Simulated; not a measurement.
## Energy of LiNbO2 along an even scaling of the cell

System: LiNbO2 (8 atoms in the cell).
Method: Kohn-Sham DFT of a periodic cell, PBEsol, all-electron LAPW, scalar-relativistic, no spin polarisation.

The 7 runs differ only in the geometry, by an even scaling of the cell at fixed fractional positions. The structure derives from an entry of the Crystallography Open Database.

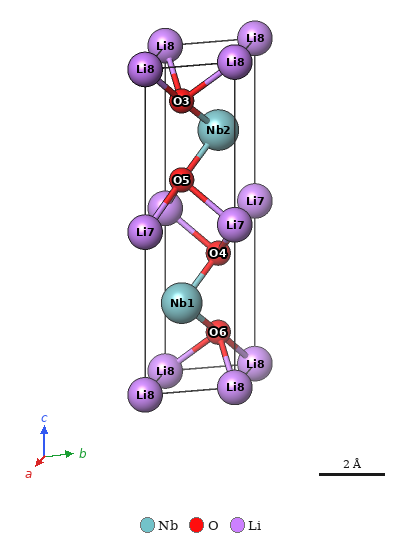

Figure 1. The structure of run 4 (ball-and-stick view of the cell of the calculation, seen slightly off an axis; atoms are numbered from 1 in the order of the input). An atom can appear more than once, as a periodic image.

## Input of run 4
```yaml
crystal:
  lattice:
    - [2.921, 0.0, 0.0]
    - [-1.4605, 2.5296602045, 0.0]
    - [0.0, 0.0, 10.459]
  atoms:
    - { symbol: Nb, position: [0.6666666667, 0.3333333333, 0.25] }
    - { symbol: Nb, position: [0.3333333333, 0.6666666667, 0.75] }
    - { symbol: O, position: [0.6666666667, 0.3333333333, 0.8715] }
    - { symbol: O, position: [0.3333333333, 0.6666666667, 0.3715] }
    - { symbol: O, position: [0.6666666667, 0.3333333333, 0.6285] }
    - { symbol: O, position: [0.3333333333, 0.6666666667, 0.1285] }
    - { symbol: Li, position: [0.0, 0.0, 0.5] }
    - { symbol: Li, position: [0.0, 0.0, 0.0] }
kpoints:
  mp_grid: { grid: [10, 10, 3] }
scf:
  occupations: { method: fermi_dirac, width: 0.05 }
hamiltonian:
  xc: pbesol
  pseudopotentials: { kind: all_electron, lapw: { basis_error: 0.001 } }
output:
  forces: true
  stress: true
  eigenvalues: true
```

Command:
```bash
dft run input.yaml --threads 4 --pin off --max-ram 12288MiB --backend cpu --events-out ev --progress --plain --runs-dir out
```

Run 6 differs from it as follows:
```diff
-    - [2.921, 0.0, 0.0]
-    - [-1.4605, 2.5296602045, 0.0]
-    - [0.0, 0.0, 10.459]
+    - [2.9594386186, 0.0, 0.0]
+    - [-1.4797193093, 2.5629490247, 0.0]
+    - [0.0, 0.0, 10.5966342046]
```

## Results, with one run withheld

```csv
run,volume per atom (Å³),"free energy per atom, from the lowest run given (meV)",pressure (GPa),gap on the mesh (eV)
1,9.081,27.12,15.93,1.75
2,9.274,11.54,10.01,1.71
3,9.467,2.73,4.69,1.67
4,9.660,0.00,−0.08,1.63
5,9.854,2.73,−4.37,1.59
6,10.047,?,?,?
7,10.240,22.42,−11.69,1.52
```

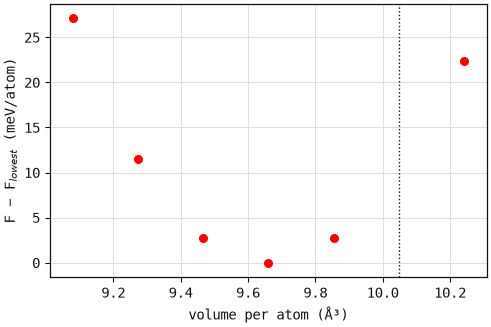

Figure 2. Free energy per atom of the runs given; the dotted line marks run 6.

What should run 6 give?

A cubic polynomial in V^(−2/3) (the Birch–Murnaghan form), fitted to the 6 runs given, misses them by at most 0.01 meV per atom. With x = V^(−2/3) − 0.22164 Å⁻², it reads F = 0.3918 + 711.85 x + 3.1702e+05 x² + 2.5884e+05 x³ (meV per atom). At run 6 it gives 10.38 meV per atom, and the run itself gives 10.37. The slope of the fit gives a pressure −dF/dV of −8.24 GPa there, and the run prints −8.23 GPa. The fit has its minimum at 9.657 Å³ per atom, where V d²F/dV² gives 227 GPa. Cell shape and fractional positions are held, so this is the stiffness under even scaling; the relaxed bulk modulus wasn't computed. The gap on the mesh goes, without turning, from 1.75 eV in run 1 to 1.52 eV in run 7; run 6 has 1.55 eV. These are gaps of this functional on this mesh, which can miss the band edges; they aren't the measured gap.

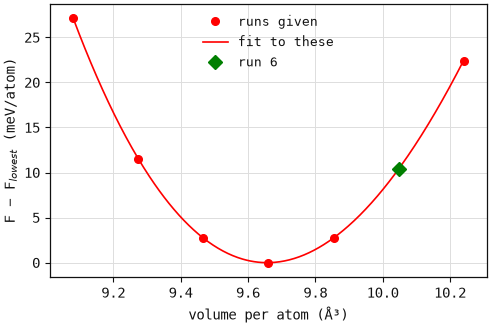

Figure 3. The fit and the withheld run.

## Output, shortened to warnings, some set-up lines, iterations and results (run 6)
```
Basis set: ecut = 341.6662918787026 eV, 1177 PW (Γ), exchange–correlation at level 2
Symmetry: 24 space group operations
k-points: 28 of 300
Initial density: superposition of atomic densities (chi_scale 0.1, normalization cell, long waves kept (reshape's long-wave potential 0.28 eV rms))
[...]
SCF iter   1: F=—  HF=-216368.873929 eV  |F-HF|=—  |Δ(HF+E_count)|=         —  Δρ=1.28e-1  dr2=1.73e1  ethr=1.73e-2  ⟨swp⟩=2.0  Hψ=10874  notcnv=0
SCF iter   2: F=—  HF=-216361.717120 eV  |F-HF|=—  |Δ(HF+E_count)|=    7.16e0  Δρ=2.45e-2  dr2=3.25e-1  ethr=3.22e-4  ⟨swp⟩=2.5  Hψ=8491  notcnv=0
SCF iter   3: F=—  HF=-216360.660783 eV  |F-HF|=—  |Δ(HF+E_count)|=    1.06e0  Δρ=3.12e-2  dr2=1.04e0  ethr=3.22e-4  ⟨swp⟩=3.0  Hψ=5712  notcnv=0
SCF iter   4: F=—  HF=-216360.536677 eV  |F-HF|=—  |Δ(HF+E_count)|=         —  Δρ=8.49e-3  dr2=1.10e-1  ethr=3.22e-4  ⟨swp⟩=3.0  Hψ=5450  notcnv=0
SCF iter   5: F=—  HF=-216360.488217 eV  |F-HF|=—  |Δ(HF+E_count)|=   4.85e-2  Δρ=1.80e-3  dr2=1.63e-3  ethr=1.10e-4  ⟨swp⟩=2.4  Hψ=5296  notcnv=0
SCF iter   6: F=—  HF=-216360.485063 eV  |F-HF|=—  |Δ(HF+E_count)|=   3.15e-3  Δρ=7.25e-4  dr2=5.61e-4  ethr=1.63e-6  ⟨swp⟩=3.0  Hψ=5341  notcnv=0
SCF iter   7: F=—  HF=-216360.484906 eV  |F-HF|=—  |Δ(HF+E_count)|=   1.57e-4  Δρ=3.49e-4  dr2=1.78e-4  ethr=5.61e-7  ⟨swp⟩=2.0  Hψ=4980  notcnv=0
SCF iter   8: F=—  HF=-216360.484856 eV  |F-HF|=—  |Δ(HF+E_count)|=   5.00e-5  Δρ=4.56e-5  dr2=2.12e-6  ethr=1.78e-7  ⟨swp⟩=2.2  Hψ=4992  notcnv=0
SCF iter   9: F=—  HF=-216360.484848 eV  |F-HF|=—  |Δ(HF+E_count)|=   7.20e-6  Δρ=1.58e-5  dr2=3.82e-7  ethr=2.12e-9  ⟨swp⟩=2.8  Hψ=5015  notcnv=0
SCF iter  10: F=-216360.484848 eV  HF=-216360.484848 eV  |F-HF|=2.65e-9  |Δ(HF+E_count)|=   5.43e-8  Δρ=2.57e-6  dr2=8.98e-9  ethr=3.82e-10  ⟨swp⟩=2.2  Hψ=4992  notcnv=0
SCF 1 converged in 10 iterations: F = -216360.484848 eV  dr2 = 8.98e-9
SCF converged after 10 iterations
Free energy (F): -216360.484848 eV
Harris-Foulkes:  -216360.484848 eV  (|F-HF|=2.65e-9)
Internal energy: -216360.484848 eV  (E = F + TS)
E sigma→0 (E₀):  -216360.484848 eV
Entropy (-TS):   -0.000000 eV (-0.000 meV/atom)
Fermi energy:    14.624484 eV
--- Per-component energies (eV) ---
  E_band       = -13499.833452
  E_kinetic    = 223494.796131
  E_xc         = -7369.322043
  E_electrostatic = -432485.958936  (all electrons and nuclei)
  E_smearing   = -0.000000  (= −TS)
  E_closure    = 0.000000  (closes the sum)
  E_atoms      = -216294.152287  (free atoms, spherical and without spin; not in F)
  Σ components = -216360.484848   (vs F -216360.484848, Δ=0.00e0)
  Basis errors (estimates in eV, not in F): energy 3.2e-4 per atom: plane waves 2.7e-4 (1.5e-4 summed), levels above the bands 1.8e-42, relativity 4.1e-8, radial functions 4.5e-5, core shells 2.2e-11; eigenvalues (radial functions only) 5.9e-6; not estimated: angular momenta, meshes, grids; target …
--- Forces (eV/Å), atoms counted from 1 ---
  atom   1  Nb     0.00000000    -0.00000000    -0.00000000
  atom   2  Nb     0.00000000     0.00000000     0.00000000
  atom   3  O      0.00000000    -0.00000000     0.42385233
  atom   4  O      0.00000000     0.00000000     0.42385233
  atom   5  O     -0.00000000    -0.00000000    -0.42385233
  atom   6  O     -0.00000000     0.00000000    -0.42385233
  atom   7  Li     0.00000000    -0.00000000     0.00000000
  atom   8  Li     0.00000000    -0.00000000     0.00000000
  max |Σ_I F_I| component: 2.31e-18 eV/Å
--- Stress (GPa, compression-positive) ---
      -11.020388      -0.000000      -0.000000
        0.000000     -11.020388      -0.000000
       -0.000000      -0.000000      -2.646892
  P = ⅓ Tr σ = -8.2292 GPa (-82.292 kbar)
```

Run times: 7 timed runs behind this (PBEsol single point; inputs of 8 atoms) took 14 to 15 s of wall time each (median 14 s), on 4 threads of Arm Neoverse V2. The hosts were shared, and the program was a development build.
